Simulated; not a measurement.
# Magnetic state of Fe (Iron-alpha) from several starts

Aim: find out whether Fe (Iron-alpha) carries moments, and which collinear order costs least.

Calculated with an electronic-structure code; PBEsol; plane-wave spin-polarised DFT, collinear, default PAW files, self-consistent single point.

### 1. The starting structure

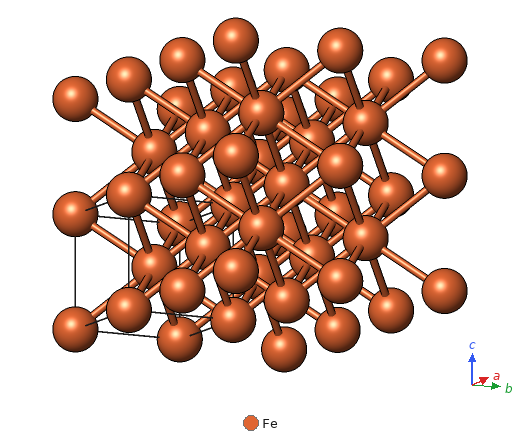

Start, viewed from a free direction; iron orange. 3×2×2 cells are drawn. This picture shows the conventional cell, with its axes. Some periodic images of atoms are drawn too.

As a file:

```cif
data_structure
_symmetry_space_group_name_H-M 'Im-3m'
_symmetry_Int_Tables_number 229
_cell_length_a 2.8665
_cell_length_b 2.8665
_cell_length_c 2.8665
_cell_angle_alpha 90.000
_cell_angle_beta 90.000
_cell_angle_gamma 90.000
_cell_volume 23.55
loop_
_atom_site_label
_atom_site_type_symbol
_atom_site_symmetry_multiplicity
_atom_site_Wyckoff_symbol
_atom_site_fract_x
_atom_site_fract_y
_atom_site_fract_z
_atom_site_occupancy
Fe1 Fe 2 a 0.00000 0.00000 0.00000 1
```

### 2. Run 1 (ferro +)

The density is converged from the given moments; the state reached depends on that start.

All moments start parallel, the simplest order.

input.yaml reads:

```yaml
crystal:
  lattice:
    - [-1.43325, 1.43325, 1.43325]
    - [1.43325, -1.43325, 1.43325]
    - [1.43325, 1.43325, -1.43325]
  atoms:
    - { symbol: Fe, position: [0.0, 0.0, 0.0], spin: 2.8 }
magnetization:
  spin_polarized: true
kpoints:
  mp_grid: { grid: [22, 22, 22] }
hamiltonian:
  xc: pbesol
scf:
  occupations: { method: fermi_dirac, width: 0.05 }
  lower_state_search: "off"
checkpoint:
  write: ground.run
  compress: false
  write_wavefunctions: false
  write_every: 100000
```

On the command line:

```
$ dft run input.yaml --threads 4 --pin off --max-ram 8192MiB --backend cpu --events-out ev --progress --plain --runs-dir out
```

Numbers of over 12 decimals in the logs are rounded to 6 here.

Log:

```text
Engine: dft, aarch64-unknown-linux-gnu
Pseudopotentials: kind: paw
Pseudopotential: Fe, paw, valence charge 16, recommended cutoff 420 eV (normal), Fe.paw
Functional definition: PBEsol
  exchange = pbesol_x
  correlation = pbesol_c
Crystal: 1 atoms, lattice volume = 11.777 Å³
Basis set: ecut = 420 eV, 225 PW (Γ)
Bands: 14, of which v1, the nominal top of the filled ones, is band 8 counted from 1 (7 counted from 0)
Symmetry: 48 space group operations
Space group: Im-3m (ITA 229), of the structure as read, at distance tolerance 2.3e-5 Å
Magnetic group: BNS 229.140 (UNI 1642), of the structure as read, at distance tolerance 2.3e-5 Å
k-points: 328 of 10648
Non-local potential: Fe, projectors of the file, l = 0: 3, l = 1: 2, l = 2: 3, l = 3: 1
PAW form: soft (Blöchl's): semilocal exchange-correlation on the pseudo side does not see the compensation charge
PAW frozen core: Fe, regenerated for the run's functional, and the local potential with it (the file was generated under x = pbe(κ = 0.804, μ = 0.219515), c = pbe(β = 0.066725))
PAW one-centre angular grid: Fe, 590 points (default); XC on 64 Gauss nodes
Initial density: superposition of atomic densities (chi_scale 0.1, normalization cell)
Starting moments: Σ|m| = 2.8 μB on 1 of 1 site
Initial wavefunctions: pseudopotential atomic-orbital guess
Functional: x = pbesol(κ = 0.804, μ = 0.123457), c = pbesol(β = 0.046)
iter 1 solved again at ethr=2.90e-3 eV; its pass at ethr=3.10e-3 eV (dr2=4.64e-1 eV) is discarded
SCF iter   1: F=—  HF=-4448.712534 eV  |F-HF|=—  |Δ(HF+E_count)|=         —  Δρ=6.51e-2 (↑6.51e-2 ↓3.68e-2)  dr2=4.64e-1  dr2_m=1.27e-1  M=2.325 μB ∫|m|=2.346 μB  β_m=0.30  ethr=2.90e-3  ⟨swp⟩=1.0  Hψ=57754  notcnv=0
preconditioner: auto → none  [metal: Δε(μ)=0.002 eV  Ē_g=14.467 eV  σ=0.050 eV  W_gap=0.01  n_scr=0 (ndim 8)  ℏωp=30.6 eV  f_vac=0.000  D(μ)=1.09/eV (n_scr^D=12)]
SCF iter   2: F=—  HF=-4448.715361 eV  |F-HF|=—  |Δ(HF+E_count)|=   2.83e-3  Δρ=2.23e-2 (↑1.46e-2 ↓2.23e-2)  dr2=7.27e-3  dr2_m=3.34e-2  M=2.378 μB ∫|m|=2.410 μB  β_m=0.30  ethr=2.90e-3  ⟨swp⟩=2.5  Hψ=15102  notcnv=0
SCF iter   3: F=—  HF=-4448.748994 eV  |F-HF|=—  |Δ(HF+E_count)|=   3.36e-2  Δρ=1.71e-2 (↑1.68e-2 ↓1.71e-2)  dr2=8.33e-3  dr2_m=2.64e-2  M=2.332 μB ∫|m|=2.380 μB  β_m=0.30  ethr=4.54e-5  ⟨swp⟩=2.3  Hψ=20854  notcnv=0  defer=443
SCF iter   4: F=—  HF=-4448.767936 eV  |F-HF|=—  |Δ(HF+E_count)|=   1.89e-2  Δρ=1.24e-2 (↑1.14e-2 ↓1.24e-2)  dr2=2.46e-3  dr2_m=1.45e-2  M=2.320 μB ∫|m|=2.379 μB  β_m=0.30  ethr=4.54e-5  ⟨swp⟩=2.0  Hψ=16279  notcnv=0  defer=466
SCF iter   5: F=—  HF=-4448.781832 eV  |F-HF|=—  |Δ(HF+E_count)|=   1.39e-2  Δρ=9.65e-3 (↑9.27e-3 ↓9.65e-3)  dr2=7.95e-5  dr2_m=9.64e-3  M=2.300 μB ∫|m|=2.369 μB  β_m=0.30  ethr=1.54e-5  ⟨swp⟩=1.6  Hψ=10547  notcnv=0  defer=473
SCF iter   6: F=—  HF=-4448.790222 eV  |F-HF|=—  |Δ(HF+E_count)|=   8.39e-3  Δρ=7.70e-3 (↑7.29e-3 ↓7.70e-3)  dr2=9.24e-5  dr2_m=6.03e-3  M=2.287 μB ∫|m|=2.364 μB  β_m=0.30  ethr=4.97e-7  ⟨swp⟩=2.0  Hψ=14050  notcnv=0  defer=473
SCF iter   7: F=—  HF=-4448.794972 eV  |F-HF|=—  |Δ(HF+E_count)|=   4.75e-3  Δρ=6.11e-3 (↑6.11e-3 ↓6.07e-3)  dr2=1.22e-5  dr2_m=4.00e-3  M=2.274 μB ∫|m|=2.358 μB  β_m=0.30  ethr=4.97e-7  ⟨swp⟩=2.0  Hψ=13553  notcnv=0  defer=473
Mixer restart at iter 7: flushing history
spin-set hold released at iteration 7 (site moments contracting): the magnetisation degrees of freedom join the quasi-Newton model from the next iteration; the mixer history was flushed
SCF iter   8: F=—  HF=-4448.797779 eV  |F-HF|=—  |Δ(HF+E_count)|=   2.81e-3  Δρ=4.92e-3 (↑4.83e-3 ↓4.92e-3)  dr2=5.03e-6  dr2_m=2.57e-3  M=2.266 μB ∫|m|=2.354 μB  β_m=0.64  ethr=7.64e-8  ⟨swp⟩=2.0  Hψ=14065  notcnv=0  defer=473
SCF iter   9: F=—  HF=-4448.801877 eV  |F-HF|=—  |Δ(HF+E_count)|=   4.10e-3  Δρ=1.71e-3 (↑1.71e-3 ↓6.49e-4)  dr2=1.28e-4  dr2_m=1.35e-4  M=2.232 μB ∫|m|=2.338 μB  β_m=0.82  ethr=3.14e-8  ⟨swp⟩=3.9  Hψ=22770  notcnv=0  defer=475
SCF iter  10: F=—  HF=-4448.802032 eV  |F-HF|=—  |Δ(HF+E_count)|=   1.55e-4  Δρ=1.48e-3 (↑1.48e-3 ↓1.35e-3)  dr2=6.00e-4  dr2_m=1.97e-6  M=2.232 μB ∫|m|=2.338 μB  β_m=0.64  ethr=3.14e-8  ⟨swp⟩=3.1  Hψ=18723  notcnv=0  defer=476
SCF iter  11: F=—  HF=-4448.801911 eV  |F-HF|=—  |Δ(HF+E_count)|=   1.21e-4  Δρ=5.00e-4 (↑2.25e-4 ↓5.00e-4)  dr2=3.87e-5  dr2_m=2.34e-6  M=2.229 μB ∫|m|=2.334 μB  β_m=0.82  ethr=3.14e-8  ⟨swp⟩=2.0  Hψ=14249  notcnv=0  defer=477
SCF iter  12: F=—  HF=-4448.801905 eV  |F-HF|=—  |Δ(HF+E_count)|=   5.10e-6  Δρ=1.34e-4 (↑4.62e-5 ↓1.34e-4)  dr2=2.35e-6  dr2_m=2.46e-7  M=2.227 μB ∫|m|=2.332 μB  β_m=0.91  ethr=3.14e-8  ⟨swp⟩=2.6  Hψ=13492  notcnv=0  defer=477
iter 13 met the thresholds in force, and the SCF goes on: an eigenvalue changes by 1.22 meV, over its tolerance of 0.50 meV (output.eigenvalues, Limitations)
SCF iter  13: F=-4448.801905 eV  HF=-4448.801905 eV  |F-HF|=5.26e-8  |Δ(HF+E_count)|=   1.71e-7  Δρ=1.80e-5 (↑9.30e-6 ↓1.80e-5)  dr2=5.41e-8  dr2_m=2.79e-9  M=2.227 μB ∫|m|=2.332 μB  β_m=0.95  ethr=6.25e-10  ⟨swp⟩=1.9  Hψ=24487  notcnv=0
SCF iter  14: F=-4448.801905 eV  HF=-4448.801905 eV  |F-HF|=6.73e-11  |Δ(HF+E_count)|=   7.45e-9  Δρ=7.81e-7 (↑3.19e-7 ↓7.81e-7)  dr2=8.58e-11  dr2_m=8.70e-12  M=2.227 μB ∫|m|=2.332 μB  ethr=3.38e-10  ⟨swp⟩=1.0  Hψ=22066  notcnv=0
SCF 1 converged in 14 iterations: F = -4448.801905 eV  dr2 = 8.58e-11
  greatest PAW one-centre occupation: 1.002 electrons in one spin orbital (limit 2), on the Fe atom at site 0 (counted from 0), in its partial waves of l = 1
SCF converged after 14 iterations
an eigenvalue changed by more than its tolerance at an iteration that met the thresholds in force, so the SCF went on 1 time: the last check found none over its tolerance
Magnetization: 2.2268 μB (9.1134 up, 6.8866 down)
Absolute magnetization: 2.3317 μB (∫|ρ↑−ρ↓|, with the PAW one-centre terms)
Spin contamination: 0.0354 ħ² per cell (⟨S²⟩ above its minimum at these occupations)
Per-site moments (μB) at R_I (Å): [(2.267787, 1.024016)]
Free energy (F): -4448.801905 eV
Harris-Foulkes:  -4448.801905 eV  (|F-HF|=6.73e-11)
Internal energy: -4448.793435 eV  (E = F + TS)
E sigma→0 (E₀):  -4448.797670 eV
Entropy (-TS):   -0.008470 eV (-8.470 meV/atom)
Fermi energy:    17.548796 eV
--- Per-component energies (eV) ---
  E_band       = -224.571797
  E_kinetic    = 349.478661
  E_local      = -2107.959952  (includes V_loc(G=0)·N_el)
  E_nonlocal   = 220.124813
  E_hartree    = 881.065388
  E_xc         = -116.682311
  E_vxc        = -150.848013  (∫ρ·V_xc dr)
  E_paw        = -1334.979081  (= ΣΔE_a)
  E_vpaw       = -297.498283  (= ΣTr[D̂ρ^β])
  E_aug_tail   = 0.000760  (compensation charges beyond the density's cutoff)
  E_ewald      = -2340.020914
  E_core_change = 0.179202  (= ΣΔE_core)
  E_smearing   = -0.008470  (= −TS)
  E_closure    = 0.000000  (closes the sum)
  Σ components = -4448.801905   (vs F -4448.801905, Δ=0.00e0)
```

It took 2.4 s on 4 threads of Arm Neoverse V2, shared host; peak memory 0.28 GiB.

Site moment by atom:

```csv
atom,site moment (μB)
Fe1,2.27
```

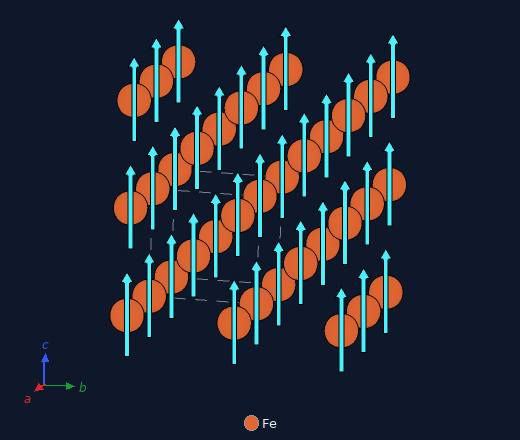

Site moment as arrows, the longest 2.27 μB. Up and down stand for the sign. Arrows give size and sign along the axis of quantisation, drawn up and down the page. 2×2×2 conventional cells are drawn. Some periodic images of atoms are drawn too.

The run ends ferromagnetic, with moments up to 2.27 μB.

### 3. Order 2, typed as antiferro q=(1/2,1/2,1/2) +−

Wavevectors q are in fractions of the reciprocal vectors of the first cell as typed.

Now an order with opposed moments, at the same cutoff and smearing.

The cell is doubled to 2 atoms to hold this order.

input.yaml, the sections that differ from step 2:

```yaml
crystal:
  lattice:
    - [-2.8665, 2.8665, 2.8665]
    - [0.0, 0.0, 2.8665]
    - [0.0, 2.8665, 0.0]
  atoms:
    - { symbol: Fe, position: [0.0, 0.0, 0.0], spin: 2.8 }
    - { symbol: Fe, position: [0.5, 0.0, 0.0], spin: -2.8 }
kpoints:
  mp_grid: { grid: [11, 22, 22] }
# magnetization, hamiltonian, scf, checkpoint: as in step 2
```

Log:

```text
[...]
Crystal: 2 atoms, lattice volume = 23.554 Å³
Basis set: ecut = 420 eV, 461 PW (Γ)
Bands: 23, of which v1, the nominal top of the filled ones, is band 16 counted from 1 (15 counted from 0)
[... 1 set-up line as in the run before ...]
[...]
k-points: 182 of 5324
[...]
Starting moments: Σ|m| = 5.6 μB on 2 of 2 sites
Starting magnetic order: antiferromagnet; a translation exchanges its spin sublattices: spin-degenerate at every k-point
[...]
SCF iter   1: F=—  HF=-8896.700622 eV  |F-HF|=—  |Δ(HF+E_count)|=         —  Δρ=6.47e-2 (↑6.47e-2 ↓6.47e-2)  dr2=1.13e0  dr2_m=4.92e-1  M=0.000 μB ∫|m|=4.507 μB  β_m=0.30  ethr=3.10e-3  ⟨swp⟩=4.6  Hψ=15691  notcnv=0
[...]
SCF iter  21: F=-8896.715583 eV  HF=-8896.715583 eV  |F-HF|=8.31e-10  |Δ(HF+E_count)|=   1.25e-7  Δρ=2.45e-6 (↑2.45e-6 ↓2.45e-6)  dr2=1.21e-9  dr2_m=7.74e-10  M=0.000 μB ∫|m|=3.431 μB  ethr=8.89e-11  ⟨swp⟩=1.0  Hψ=12167  notcnv=0
SCF 1 converged in 21 iterations: F = -8896.715583 eV  dr2 = 1.21e-9
[...]
SCF converged after 21 iterations
Magnetization: 0.0000 μB (16.0000 up, 16.0000 down)
Absolute magnetization: 3.4314 μB (∫|ρ↑−ρ↓|, with the PAW one-centre terms)
[...]
Per-site moments (μB) at R_I (Å): [(1.652665, 1.024016), (-1.652665, 1.024016)]
Free energy (F): -8896.715583 eV
[...]
Internal energy: -8896.670193 eV  (E = F + TS)
E sigma→0 (E₀):  -8896.692888 eV
Entropy (-TS):   -0.045390 eV (-22.695 meV/atom)
Fermi energy:    17.840453 eV
[...]
```

The job ended after 3 s (4 threads; peak memory 0.36 GiB; 11 s of CPU time).

Site moment by atom:

```csv
atom,site moment (μB)
Fe1,1.65
Fe2,-1.65
```

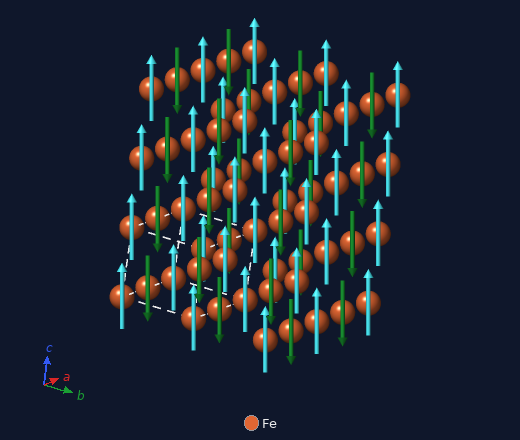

Site moment as arrows, the longest 1.65 μB. Up and down stand for the sign. Arrows give size and sign along the axis of quantisation, drawn up and down the page. The two directions have two colours. 2×2×3 cells are drawn. Some periodic images of atoms are drawn too.

The run ends antiferromagnetic, with moments up to 1.65 μB, 444 meV an atom above the first run in free energy.

### 4. Run 3 (antiferro q=(0,0,1/2) +−)

The density is converged from the given moments; the state reached depends on that start.

The cell is doubled to 2 atoms to hold this order.

This run holds the same structure in another cell (a 4.965 → 2.482 Å, b 2.866 → 2.482 Å, c 2.866 → 4.965 Å, α 90.0 → 109.5°, β 54.7 → 109.5°, γ 54.7 → 109.5°).

input.yaml, the sections that differ from step 3:

```yaml
crystal:
  lattice:
    - [-1.43325, 1.43325, 1.43325]
    - [1.43325, -1.43325, 1.43325]
    - [2.8665, 2.8665, -2.8665]
  atoms:
    - { symbol: Fe, position: [0.0, 0.0, 0.0], spin: 2.8 }
    - { symbol: Fe, position: [0.0, 0.0, 0.5], spin: -2.8 }
kpoints:
  mp_grid: { grid: [22, 22, 11] }
# magnetization, hamiltonian, scf, checkpoint: as in step 3
```

Log:

```text
[...]
Crystal: 2 atoms, lattice volume = 23.554 Å³
Basis set: ecut = 420 eV, 459 PW (Γ)
Bands: 23, of which v1, the nominal top of the filled ones, is band 16 counted from 1 (15 counted from 0)
Symmetry: 8 space group operations
[...]
k-points: 798 of 5324
[...]
Starting moments: Σ|m| = 5.6 μB on 2 of 2 sites
[...]
SCF converged after 18 iterations
Magnetization: 0.0000 μB (16.0000 up, 16.0000 down)
Absolute magnetization: 4.2118 μB (∫|ρ↑−ρ↓|, with the PAW one-centre terms)
[...]
Per-site moments (μB) at R_I (Å): [(2.039513, 1.024016), (-2.039513, 1.024016)]
Free energy (F): -8897.175651 eV
[...]
Internal energy: -8897.148305 eV  (E = F + TS)
E sigma→0 (E₀):  -8897.161978 eV
Entropy (-TS):   -0.027347 eV (-13.673 meV/atom)
Fermi energy:    17.869392 eV
[...]
```

Elapsed: 8.6 s, on 4 threads; peak memory 0.7 GiB; 33 s of CPU time.

Site moment by atom:

```csv
atom,site moment (μB)
Fe1,2.04
Fe2,-2.04
```

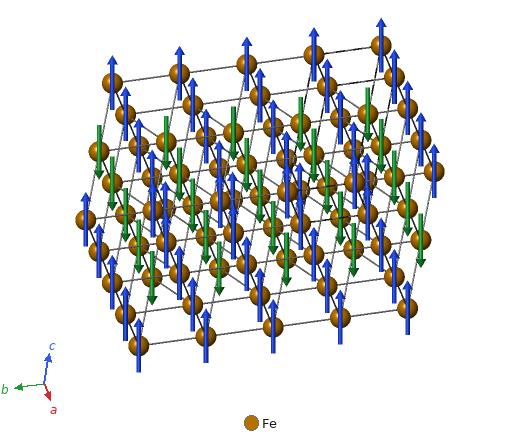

Site moment as arrows, the longest 2.04 μB. Up and down stand for the sign. Arrows give size and sign along the axis of quantisation, drawn up and down the page. The two directions have two colours. 4×4×1 cells are drawn. Some periodic images of atoms are drawn too.

The run ends antiferromagnetic, with moments up to 2.04 μB, 214 meV an atom above the first run in free energy.

### 5. The states side by side

Lowest of the starts tried; no proof of the ground state. Ranking, by row:

```csv
typed order,final state,order kept,energy over the lowest (meV an atom),energy (meV a magnetic atom),largest moment (μB),net moment (μB a cell),atoms
ferro +,ferromagnetic,yes,0,0,2.268,2.227,1
"antiferro q=(0,0,1/2) +-",antiferromagnetic,yes,214.1,214.1,2.04,0,2
"antiferro q=(1/2,1/2,1/2) +-",antiferromagnetic,yes,444.1,444.1,1.653,0,2
```

### 6. Against a Heisenberg model

Couplings from a run on the lowest state (constrained moments), the nearest shells, then any above a tenth of the largest J:

```csv
pair,distance (Å),mean J (meV),range within the shell (meV)
Fe–Fe,2.48,10.1,0
Fe–Fe,2.87,12.6,0
Fe–Fe,4.05,-0.206,0
Fe–Fe,4.75,-2.25,0
Fe–Fe,4.96,0.437,0
Fe–Fe,5.73,0.205,0
Fe–Fe,6.25,-0.123,0
Fe–Fe,6.41,0.141,0
Fe–Fe,7.45,0.948,2.2
```

With E = −Σ J e·e over ordered pairs, summed pair by pair out to 10.24 Å, the orders cost (meV a magnetic atom):

```csv
typed order,self-consistent,from the couplings
ferro +,0.0,0.0
"antiferro q=(0,0,1/2) +-",214.1,152.8
"antiferro q=(1/2,1/2,1/2) +-",444.1,123.3
```

### 7. Outcome

* lowest state found: ferromagnetic (typed ferro +)
* largest site moment in that state: 2.27 μB
* net moment a cell in that state: 2.23 μB
* next state: antiferromagnetic, 214 meV a magnetic atom higher

Of the runs that finished, the ferromagnetic state from the start «ferro +» lies lowest, with moments up to 2.27 μB, 214 meV a magnetic atom below the next, an antiferromagnetic state. The couplings rank the orders otherwise than the self-consistent runs; why was not tested.

**Limits.** Only free energies at a smearing of 0.05 eV are compared; with states at the Fermi level the differences shift at zero width. Only 3 distinct collinear end states were compared; further patterns, canted and longer-period orders are not in the ranking. The cell is a database entry; whether it is the phase that this substance takes at low temperature was not checked, so the results belong to this structure alone. The program's own search for lower states was off in the run that this rests on.

[Logs and program files are shortened in this print: banners, set-up blocks, solver, clock and traceback lines can be left out without a mark of their own.]

[Logs are printed without paths, hosts, clocks, repeated set-up lines and the standing remarks that a program may print on its own settings, such as how far it seeks lower states.]

[Hosts, paths, dates, database ids (printed as entryN), source tags and the programs' standing remarks are cut or masked in the printed files.]

[Where a cell is said to come from a database of computed structures, the database is the Materials Project.]
